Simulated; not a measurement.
# SmAl3Pd2: which magnetic order is lowest

Aim: find out whether SmAl3Pd2 carries moments, and which collinear order costs least.

Calculated with an electronic-structure code; PBE with U = 6 eV on Sm f; plane-wave spin-polarised DFT, collinear, default PAW files, self-consistent single point.

In doubt: a part-filled 4f shell, where there is one, can sit in one of many states, so energies may not be the lowest and differences between runs may mislead.

**1. Starting point**

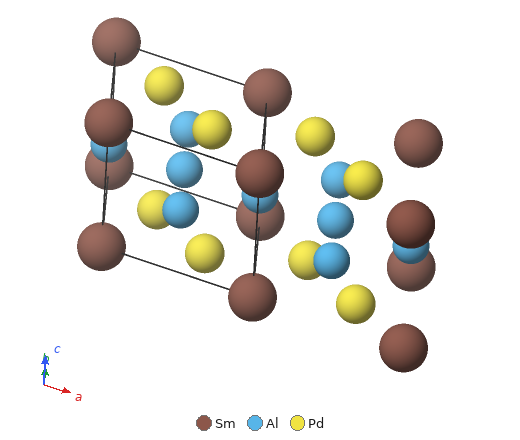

Start, viewed from a free direction; samarium brown, aluminium blue, palladium yellow. 2×1×1 cells are drawn. Some periodic images of atoms are drawn too.

As a file:

```cif
data_structure
_symmetry_space_group_name_H-M 'P 1'
_symmetry_Int_Tables_number 1
_cell_length_a 5.4131
_cell_length_b 5.4131
_cell_length_c 4.1997
_cell_angle_alpha 90.000
_cell_angle_beta 90.000
_cell_angle_gamma 120.000
_cell_volume 106.57
loop_
_atom_site_label
_atom_site_type_symbol
_atom_site_fract_x
_atom_site_fract_y
_atom_site_fract_z
_atom_site_occupancy
Sm1 Sm 0.00000 0.00000 0.00000 1
Al2 Al 0.50000 0.00000 0.50000 1
Al3 Al 0.50000 0.50000 0.50000 1
Al4 Al 0.00000 0.50000 0.50000 1
Pd5 Pd 0.33333 0.66667 0.00000 1
Pd6 Pd 0.66667 0.33333 0.00000 1
```

**2. Order 1, typed as ferro +**

The first start has every moment pointing the same way.

The input, input.yaml:

```yaml
crystal:
  lattice:
    - [5.4131, 0.0, 0.0]
    - [-2.70655, 4.6878821132, 0.0]
    - [0.0, 0.0, 4.19971]
  atoms:
    - { symbol: Sm, position: [0.0, 0.0, 0.0], spin: 5.0 }
    - { symbol: Al, position: [0.5, 0.0, 0.5] }
    - { symbol: Al, position: [0.5, 0.5, 0.5] }
    - { symbol: Al, position: [0.0, 0.5, 0.5] }
    - { symbol: Pd, position: [0.3333333333, 0.6666666667, 0.0] }
    - { symbol: Pd, position: [0.6666666667, 0.3333333333, 0.0] }
magnetization:
  spin_polarized: true
kpoints:
  mp_grid: { grid: [8, 8, 10] }
hamiltonian:
  xc: pbe
  hubbard: { sites: [{ species: Sm, l: f, u_eff: 6.0 }] }
scf:
  occupations: { method: fermi_dirac, width: 0.15 }
checkpoint:
  write: ground.run
  compress: false
  write_wavefunctions: false
  write_every: 100000
output:
  write_density: true
  write_potential: true
  elf: true
  volumetric_format: npy
```

The run is started by

```
dft run input.yaml --threads 4 --pin off --max-ram 8192MiB --backend cpu --events-out ev --progress --plain --runs-dir out
```

Numbers of over 12 decimals in the logs are rounded to 6 here.

The program printed:

```text
Sm: projections on atomic orbitals take those of the free atom [Kr 4d10] 4f6 5s2 5p6 5d0 6s2, of charge +0.00 (hamiltonian.pseudopotentials.projection_atoms); the dataset's partial waves leave at most 1.0e-3 of an orbital's norm unspanned inside its sphere
Al: projections on atomic orbitals take those of the free atom [Ne] 3s2 3p1, of charge +0.00 (hamiltonian.pseudopotentials.projection_atoms); the dataset's partial waves leave at most 3.3e-8 of an orbital's norm unspanned inside its sphere
Pd: projections on atomic orbitals take those of the free atom [Ar 3d10] 4s2 4p6 4d10, of charge +0.00 (hamiltonian.pseudopotentials.projection_atoms); the dataset's partial waves leave at most 1.0e-5 of an orbital's norm unspanned inside its sphere
band count auto-derived: 41 (N_el = 61.0; filled up to band 31; 40 by the electrons, moments and atoms)
Engine: dft, aarch64-unknown-linux-gnu
Pseudopotentials: kind: paw
Pseudopotential: Sm, paw, valence charge 16, recommended cutoff 420 eV (normal), Sm.paw
Pseudopotential: Al, paw, valence charge 3, recommended cutoff 420 eV (normal), Al.paw
Pseudopotential: Pd, paw, valence charge 18, recommended cutoff 420 eV (normal), Pd.paw
Functional definition: PBE
  parameter kappa = 0.804
  parameter beta = 0.066725
  exchange = pbe_x(kappa = kappa, mu = beta*pi^2/3)
  correlation = pbe_c(beta = beta)
Crystal: 6 atoms, lattice volume = 106.572 Å³
Basis set: ecut = 420 eV, 2061 PW (Γ)
Bands: 45, of which v1, the nominal top of the filled ones, is band 31 counted from 1 (30 counted from 0)
Symmetry: 24 space group operations
Space group: P6/mmm (ITA 191), of the structure as read, at distance tolerance 4.7e-5 Å
Magnetic group: BNS 191.233 (UNI 1463), of the structure as read, at distance tolerance 4.7e-5 Å
k-points: 60 of 640
Non-local potential: Sm, projectors of the file, l = 0: 3, l = 1: 2, l = 2: 2, l = 3: 3
Non-local potential: Al, projectors of the file, l = 0: 2, l = 1: 2, l = 2: 1
Non-local potential: Pd, projectors of the file, l = 0: 2, l = 1: 2, l = 2: 2, l = 3: 1
PAW form: soft (Blöchl's): semilocal exchange-correlation on the pseudo side does not see the compensation charge
PAW one-centre angular grid: Sm, 590 points (default); XC on 64 Gauss nodes
PAW one-centre angular grid: Al, 110 points (default); XC on 64 Gauss nodes
PAW one-centre angular grid: Pd, 590 points (default); XC on 64 Gauss nodes
Initial density: superposition of atomic densities (chi_scale 0.1, normalization cell, long waves kept (reshape's long-wave potential 0.00 eV rms))
Initial wavefunctions: pseudopotential atomic-orbital guess
Functional: x = pbe(κ = 0.804, μ = 0.219515), c = pbe(β = 0.066725)
SCF iter   1: F=—  HF=-23838.189409 eV  |F-HF|=—  |Δ(HF+E_count)|=         —  Δρ=2.05e-1 (↑2.05e-1 ↓2.01e-1)  dr2=3.69e2  dr2_m=8.01e-2  M=5.661 μB ∫|m|=5.893 μB  β_m=0.30  ethr=3.10e-3  ⟨swp⟩=7.0  Hψ=22688  notcnv=0
preconditioner: auto → Kerker (q_TF=auto, 2.486 Å⁻¹)  [metal: Δε(μ)=0.011 eV  Ē_g=6.895 eV  σ=0.150 eV  W_gap=0.02  n_scr=26 (ndim 8)  ℏωp=21.9 eV  f_vac=0.000  D(μ)=5.10/eV (n_scr^D=44)]
spin=Collinear: Kerker preconditioning applied to the charge; magnetization (m = ρ↑ − ρ↓) channel mixes plain (no charge-response kernel on spin).
SCF iter   2: F=—  HF=-23806.564248 eV  |F-HF|=—  |Δ(HF+E_count)|=    3.16e1  Δρ=3.28e-2 (↑3.28e-2 ↓3.12e-2)  dr2=2.20e0  dr2_m=5.49e-2  M=5.117 μB ∫|m|=5.168 μB  β_m=0.29  ethr=3.10e-3  ⟨swp⟩=3.1  Hψ=14929  notcnv=0  defer=3
SCF iter   3: F=—  HF=-23806.252234 eV  |F-HF|=—  |Δ(HF+E_count)|=   3.12e-1  Δρ=1.93e-2 (↑1.93e-2 ↓1.84e-2)  dr2=7.04e-1  dr2_m=2.02e-2  M=5.125 μB ∫|m|=5.195 μB  β_m=0.57  ethr=3.10e-3  ⟨swp⟩=2.4  Hψ=9401  notcnv=0
SCF iter   4: F=—  HF=-23806.208961 eV  |F-HF|=—  |Δ(HF+E_count)|=   4.33e-2  Δρ=5.42e-3 (↑5.42e-3 ↓4.81e-3)  dr2=2.37e-1  dr2_m=3.02e-4  M=5.147 μB ∫|m|=5.256 μB  β_m=0.71  ethr=1.15e-3  ⟨swp⟩=2.1  Hψ=10665  notcnv=0
SCF iter   5: F=—  HF=-23806.192723 eV  |F-HF|=—  |Δ(HF+E_count)|=   1.62e-2  Δρ=1.70e-3 (↑1.70e-3 ↓1.44e-3)  dr2=2.67e-2  dr2_m=3.80e-4  M=5.168 μB ∫|m|=5.283 μB  β_m=0.84  ethr=3.88e-4  ⟨swp⟩=1.4  Hψ=5979  notcnv=0
SCF iter   6: F=—  HF=-23806.212369 eV  |F-HF|=—  |Δ(HF+E_count)|=   1.96e-2  Δρ=2.40e-3 (↑2.40e-3 ↓9.11e-4)  dr2=1.74e-2  dr2_m=1.22e-3  M=5.206 μB ∫|m|=5.321 μB  β_m=0.92  ethr=4.38e-5  ⟨swp⟩=2.0  Hψ=6934  notcnv=0
SCF iter   7: F=—  HF=-23806.237918 eV  |F-HF|=—  |Δ(HF+E_count)|=   2.55e-2  Δρ=9.04e-4 (↑9.04e-4 ↓8.29e-4)  dr2=9.59e-3  dr2_m=1.13e-5  M=5.248 μB ∫|m|=5.360 μB  β_m=0.91  ethr=2.85e-5  ⟨swp⟩=2.0  Hψ=9098  notcnv=0
SCF iter   8: F=—  HF=-23806.240020 eV  |F-HF|=—  |Δ(HF+E_count)|=   2.10e-3  Δρ=1.36e-3 (↑1.36e-3 ↓6.41e-4)  dr2=2.76e-3  dr2_m=4.30e-4  M=5.262 μB ∫|m|=5.370 μB  β_m=0.82  ethr=1.57e-5  ⟨swp⟩=2.0  Hψ=9292  notcnv=0
SCF iter   9: F=—  HF=-23806.240953 eV  |F-HF|=—  |Δ(HF+E_count)|=   9.33e-4  Δρ=1.62e-3 (↑1.62e-3 ↓4.05e-4)  dr2=6.48e-3  dr2_m=6.26e-4  M=5.262 μB ∫|m|=5.373 μB  β_m=0.60  ethr=4.53e-6  ⟨swp⟩=2.0  Hψ=9474  notcnv=0
SCF iter  10: F=—  HF=-23806.245433 eV  |F-HF|=—  |Δ(HF+E_count)|=   4.48e-3  Δρ=1.80e-4 (↑1.80e-4 ↓1.11e-4)  dr2=7.69e-5  dr2_m=2.48e-6  M=5.276 μB ∫|m|=5.383 μB  β_m=0.76  ethr=4.53e-6  ⟨swp⟩=2.2  Hψ=9422  notcnv=0
[...]
Symmetry: 12 space group operations
k-points: 80 of 640
Initial density: handed on by an earlier stage of this run
[...]
preconditioner: auto → Kerker (q_TF=auto, 2.486 Å⁻¹)  [metal: Δε(μ)=0.005 eV  Ē_g=10.253 eV  σ=0.150 eV  W_gap=0.01  n_scr=26 (ndim 8)  ℏωp=23.6 eV  f_vac=0.000  D(μ)=3.37/eV (n_scr^D=26)]
spin=Collinear: Kerker preconditioning applied to the charge; magnetization (m = ρ↑ − ρ↓) channel mixes plain (no charge-response kernel on spin).
[...]
SCF iter   6: F=—  HF=-23806.537826 eV  |F-HF|=—  |Δ(HF+E_count)|=   4.70e-6  Δρ=6.81e-5 (↑6.81e-5 ↓3.29e-5)  dr2=9.74e-6  dr2_m=1.13e-6  M=6.103 μB ∫|m|=6.189 μB  β_m=0.91  ethr=9.28e-8  ⟨swp⟩=2.1  Hψ=9830  notcnv=0  defer=3
SCF iter   7: F=—  HF=-23806.537828 eV  |F-HF|=—  |Δ(HF+E_count)|=   2.20e-6  Δρ=5.45e-5 (↑5.45e-5 ↓1.97e-5)  dr2=4.14e-6  dr2_m=6.40e-7  M=6.103 μB ∫|m|=6.189 μB  β_m=0.96  ethr=1.60e-8  ⟨swp⟩=2.1  Hψ=9690  notcnv=0  defer=3
SCF iter   8: F=—  HF=-23806.537830 eV  |F-HF|=—  |Δ(HF+E_count)|=   2.49e-6  Δρ=2.80e-5 (↑2.80e-5 ↓2.17e-5)  dr2=2.44e-6  dr2_m=9.01e-8  M=6.103 μB ∫|m|=6.189 μB  β_m=0.98  ethr=6.78e-9  ⟨swp⟩=2.1  Hψ=11206  notcnv=0  defer=3
SCF iter   9: F=—  HF=-23806.537835 eV  |F-HF|=—  |Δ(HF+E_count)|=   4.44e-6  Δρ=4.25e-5 (↑4.25e-5 ↓7.48e-6)  dr2=2.54e-6  dr2_m=4.16e-7  M=6.103 μB ∫|m|=6.189 μB  β_m=0.99  ethr=4.00e-9  ⟨swp⟩=2.0  Hψ=10781  notcnv=0  defer=3
SCF iter  10: F=-23806.537836 eV  HF=-23806.537836 eV  |F-HF|=8.03e-9  |Δ(HF+E_count)|=   8.81e-7  Δρ=4.53e-6 (↑4.53e-6 ↓2.28e-6)  dr2=3.02e-8  dr2_m=4.45e-9  M=6.103 μB ∫|m|=6.189 μB  ethr=1.64e-10  ⟨swp⟩=4.9  Hψ=26797  notcnv=0
SCF 1 converged in 10 iterations: F = -23806.537836 eV  dr2 = 3.02e-8
  greatest PAW one-centre occupation: 0.999 electrons in one spin orbital (limit 2), on the Pd atom at site 5 (counted from 0), in its partial waves of l = 0
Symmetry: 4 space group operations
k-points: 186 of 640
Initial density: read from a saved state, or passed on in memory by an earlier SCF of this step, an earlier step, the calling program or the single point that the run made first
Starting moments: Σ|m| = 5 μB on 1 of 6 sites; this step starts from the density that it was given
Initial wavefunctions: those read from a saved state, or passed on in memory by an earlier step or the calling program
iter 1 solved again at ethr=4.96e-11 eV; its pass at ethr=1.64e-6 eV (dr2=3.02e-8 eV) is discarded
SCF iter   1: F=—  HF=-23806.537836 eV  |F-HF|=—  |Δ(HF+E_count)|=         —  Δρ=4.54e-6 (↑4.54e-6 ↓2.28e-6)  dr2=3.02e-8  dr2_m=4.46e-9  M=6.103 μB ∫|m|=6.189 μB  ethr=4.96e-11  ⟨swp⟩=1.0  Hψ=80865  notcnv=0
preconditioner: auto → Kerker (q_TF=auto, 2.486 Å⁻¹)  [metal: Δε(μ)=0.003 eV  Ē_g=10.314 eV  σ=0.150 eV  W_gap=0.01  n_scr=26 (ndim 8)  ℏωp=23.6 eV  f_vac=0.000  D(μ)=3.37/eV (n_scr^D=26)]
spin=Collinear: Kerker preconditioning applied to the charge; magnetization (m = ρ↑ − ρ↓) channel mixes plain (no charge-response kernel on spin).
SCF iter   2: F=—  HF=-23806.537668 eV  |F-HF|=—  |Δ(HF+E_count)|=   1.68e-4  Δρ=6.42e-4 (↑6.42e-4 ↓1.46e-4)  dr2=6.17e-4  dr2_m=9.27e-5  M=6.098 μB ∫|m|=6.184 μB  ethr=1.64e-6  ⟨swp⟩=1.4  Hψ=58920  notcnv=0
SCF iter   3: F=—  HF=-23806.537672 eV  |F-HF|=—  |Δ(HF+E_count)|=   4.65e-6  Δρ=2.32e-4 (↑2.32e-4 ↓4.55e-5)  dr2=8.26e-5  dr2_m=9.81e-6  M=6.105 μB ∫|m|=6.190 μB  ethr=1.64e-6  ⟨swp⟩=1.9  Hψ=37358  notcnv=0
SCF iter   4: F=—  HF=-23806.537802 eV  |F-HF|=—  |Δ(HF+E_count)|=   1.29e-4  Δρ=3.94e-5 (↑3.94e-5 ↓1.11e-5)  dr2=3.98e-6  dr2_m=3.48e-7  M=6.103 μB ∫|m|=6.189 μB  ethr=2.41e-7  ⟨swp⟩=1.3  Hψ=35184  notcnv=0
an SCF along what the orbitals of the run's state read of its open shells (or to have them read: on a GPU, or by another smearing), with 20 of the crystal's symmetry operations given up (186 k-points in place of 60), reached no lower state that the run goes on to. This is no proof of a minimum
SCF converged after 50 iterations (40 of them in the search for the orbital order of the open f shells)
Magnetization: 6.1028 μB (33.5514 up, 27.4486 down)
Absolute magnetization: 6.1924 μB (∫|ρ↑−ρ↓|, with the PAW one-centre terms)
Spin contamination: 0.2039 ħ² per cell (⟨S²⟩ above its minimum at these occupations)
Per-site moments (μB) at R_I (Å): [(5.811201, 1.289168), (-0.000613772, 1.079710), (-0.000613772, 1.079710), (-0.000613772, 1.079710), (-0.00328662, 1.079710), (-0.00328662, 1.079710)]
Free energy (F): -23806.537836 eV
Harris-Foulkes:  -23806.537836 eV  (|F-HF|=8.03e-9)
Internal energy: -23806.292297 eV  (E = F + TS)
E sigma→0 (E₀):  -23806.415066 eV
Entropy (-TS):   -0.245539 eV (-40.923 meV/atom)
Fermi energy:    12.785763 eV
--- Per-component energies (eV) ---
  E_band       = -462.662852
  E_kinetic    = 1437.177982
  E_local      = -7281.092251  (includes V_loc(G=0)·N_el)
  E_nonlocal   = 872.866798
  E_hartree    = 3062.710585
  E_xc         = -635.805419
  E_vxc        = -706.766693  (∫ρ·V_xc dr)
  E_hubbard    = 0.375643  (on-site DFT+U / exact-exchange correction)
  E_vhub       = -16.975628  (the Hubbard potential's part of the band-sum identity)
  E_paw        = -15133.784476  (= ΣΔE_a)
  E_vpaw       = -893.296401  (= ΣTr[D̂ρ^β])
  E_aug_tail   = 0.000404  (compensation charges beyond the density's cutoff)
  E_ewald      = -6128.741563
  E_smearing   = -0.245539  (= −TS)
  E_closure    = 0.000000  (closes the sum)
  Σ components = -23806.537836   (vs F -23806.537836, Δ=0.00e0)
--- Band table (eV; the first three rows and the last of 160) ---
  k-point 0 ↑: bands = [... 27 lower, 11.2122, 11.4743, 11.8024, 11.8024, 12.3169, 12.4710, 12.7624, 12.8764, ... 10 higher]
  k-point 1 ↑: bands = [... 27 lower, 11.2442, 11.2442, 11.8053, 11.8053, 11.8496, 12.6313, 12.8386, 12.8386, ... 10 higher]
  k-point 2 ↑: bands = [... 27 lower, 11.3258, 11.3258, 11.7265, 11.8174, 11.8174, 12.2175, 12.7321, 12.7321, ... 10 higher]
  k-point 79 ↓: bands = [... 27 lower, 13.4889, 13.6458, 14.1384, 17.2215, 17.3729, 17.4540, 17.7044, 17.9676, ... 10 higher]
Occupation matrices written to <dir>
```

Run time: 3.7 min. Hardware: 4 threads of Arm Neoverse V2, shared host; peak memory 4.3 GiB; 14 min of CPU time.

Site moment by atom:

```
atom  site moment (μB)
 Sm1              5.81
 Al2              0.00
 Al3              0.00
 Al4              0.00
 Pd5              0.00
 Pd6              0.00
```

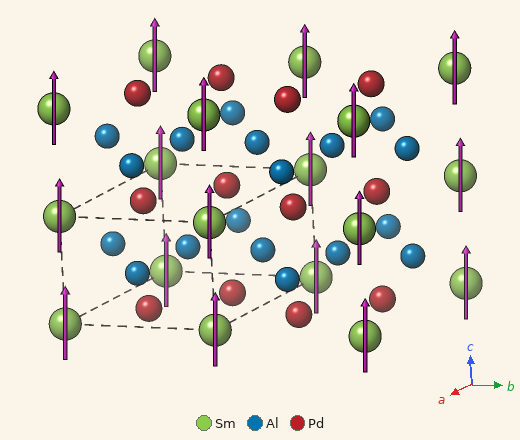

Site moment as arrows, the longest 5.81 μB. Up and down stand for the sign. Arrows give size and sign along the axis of quantisation, drawn up and down the page. 1×2×2 cells are drawn. Some periodic images of atoms are drawn too.

The run ends ferromagnetic, with moments up to 5.81 μB.

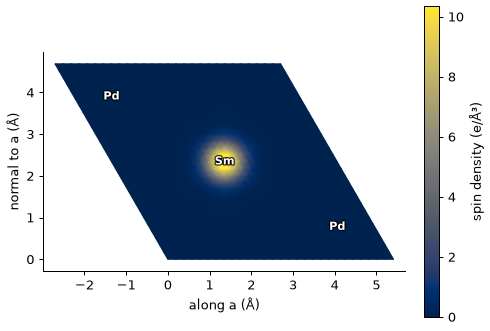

Spin density in the ab plane at fractional z = 0.000, with atoms of Sm and Pd within 0.2 Å of it. The map starts off the cell's origin, so that atoms lie inside it.

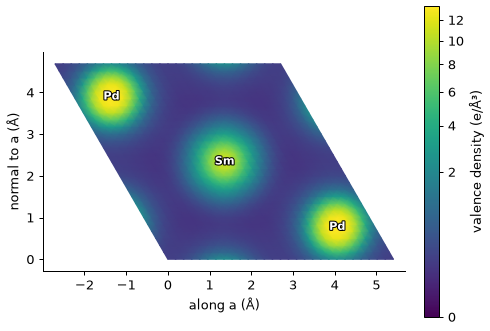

Valence density in the ab plane at fractional z = 0.000, with atoms of Sm and Pd within 0.2 Å of it. It is the smooth field of the valence electrons, not physical close to the nuclei. The map starts off the cell's origin, so that atoms lie inside it. The colour scale is stretched toward low values.

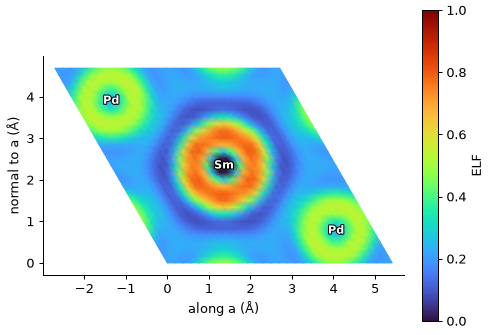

ELF in the ab plane at fractional z = 0.000, with atoms of Sm and Pd within 0.2 Å of it. It is the smooth field of the valence electrons, not physical close to the nuclei. The map starts off the cell's origin, so that atoms lie inside it.

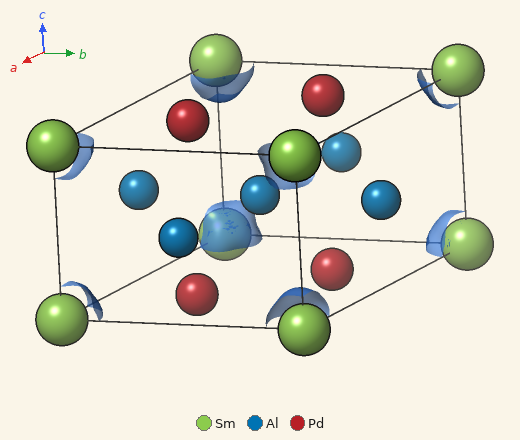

Surface of ELF = 0.72.

[end of part 1 of 2]

[Logs and program files are shortened in this print: banners, set-up blocks, solver, clock and traceback lines can be left out without a mark of their own.]

[Logs are printed without paths, hosts, clocks, repeated set-up lines and the standing remarks that a program may print on its own settings, such as how far it seeks lower states.]

[Hosts, paths, dates, database ids (printed as entryN), source tags and the programs' standing remarks are cut or masked in the printed files.]

[Where a cell is said to come from a database of computed structures, the database is the Materials Project.]
